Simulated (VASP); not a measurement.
# Electron bands of ZrS₂, by element

ZrS₂, trigonal, space group P3̄m1 (No. 164), with a = 3.630 Å and c = 5.850 Å. A PBE calculation by VASP (a plane-wave cutoff of 370 eV and 6 × 6 × 4 k-points). The size of the dots shows how much of each state lies on each element, as shares of the weight projected on atoms.

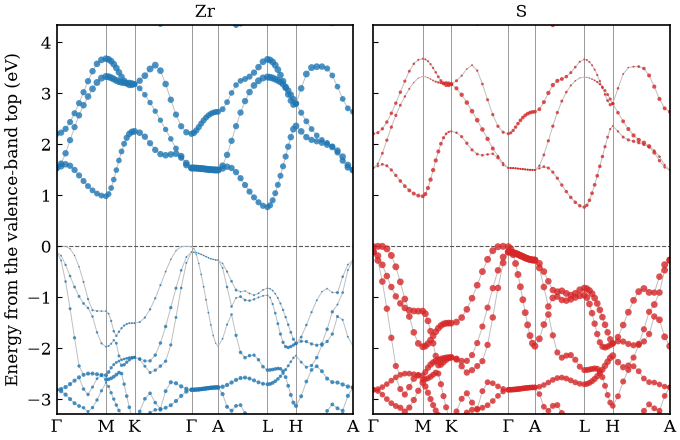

At the valence-band top, between Γ and K (about 9 % of the way from Γ), 98 % of the weight lies on S and 2 % on Zr. At the conduction-band bottom, at L, 77 % of the weight lies on Zr and 23 % on S. On the lines shown, the highest filled state is between Γ and K (about 9 % of the way from Γ), the lowest empty one at L. That makes an indirect gap of 0.77 eV. Vertical transitions start at 1.54 eV, at Γ. Another maximum, between Γ and M (about 9 % of the way from Γ), lies only 1 meV lower. Gaps from PBE tend to fall short of measured ones, often by a third or more.

Measured cost: 17 s on 8 MPI ranks of AMD EPYC 7R43 (Zen 3), shared host (VASP, SCF and bands, PBE, ZrS2, 3 atoms, k-mesh 6×6×4, cutoff 370 eV).
